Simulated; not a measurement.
# Neighbours in BaBrF, shell by shell

BaBrF, tetragonal, space group P4/nmm (No. 129), a = 4.458 Å and c = 7.388 Å. The picture shows the structure after relaxing cell and atoms with PBEsol.

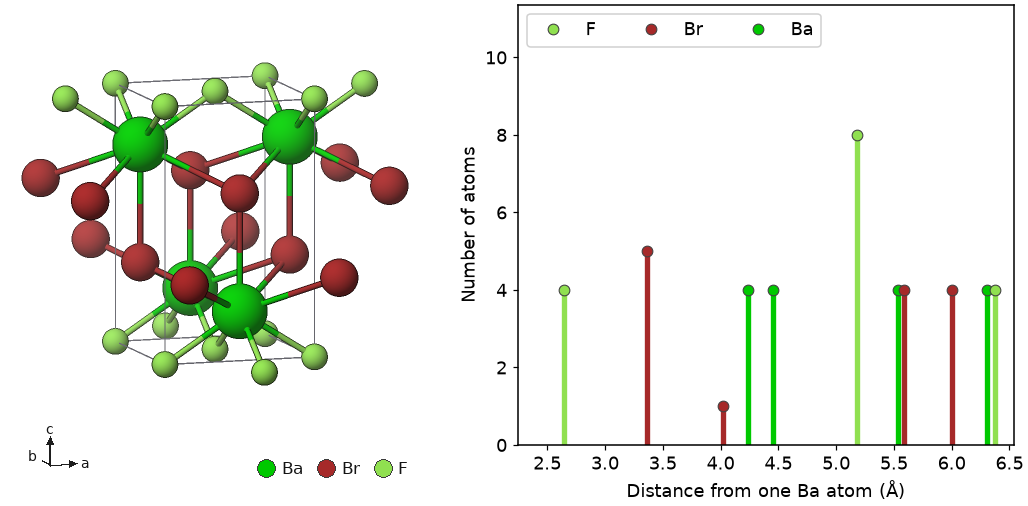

Counting outward from one Ba, the atoms come in shells: 4 F at 2.64 Å, 5 Br at 3.37 Å, 1 Br at 4.02 Å and 4 Ba at 4.24 Å. These are the distances at which a pair distribution function of the crystal peaks. The nearest other Ba atoms lie 4.24 Å away, 1.60 times as far as the first shell.

| distance (Å) | element | atoms |
| --- | --- | --- |
| 2.641 | F | 4 |
| 3.367 | Br | 5 |
| 4.017 | Br | 1 |
| 4.239 | Ba | 4 |
| 4.458 | Ba | 4 |
| 5.182 | F | 8 |
| 5.537 | Ba | 4 |
| 5.589 | Br | 4 |
| 6.000 | Br | 4 |
| 6.304 | Ba | 4 |
| 6.373 | F | 4 |

Measured cost: 13 s on 4 threads of Arm Neoverse V1, shared host (cell relaxation, PBEsol, BaBrF, 6 atoms, k-mesh 4×4×4, cutoff 420 eV).
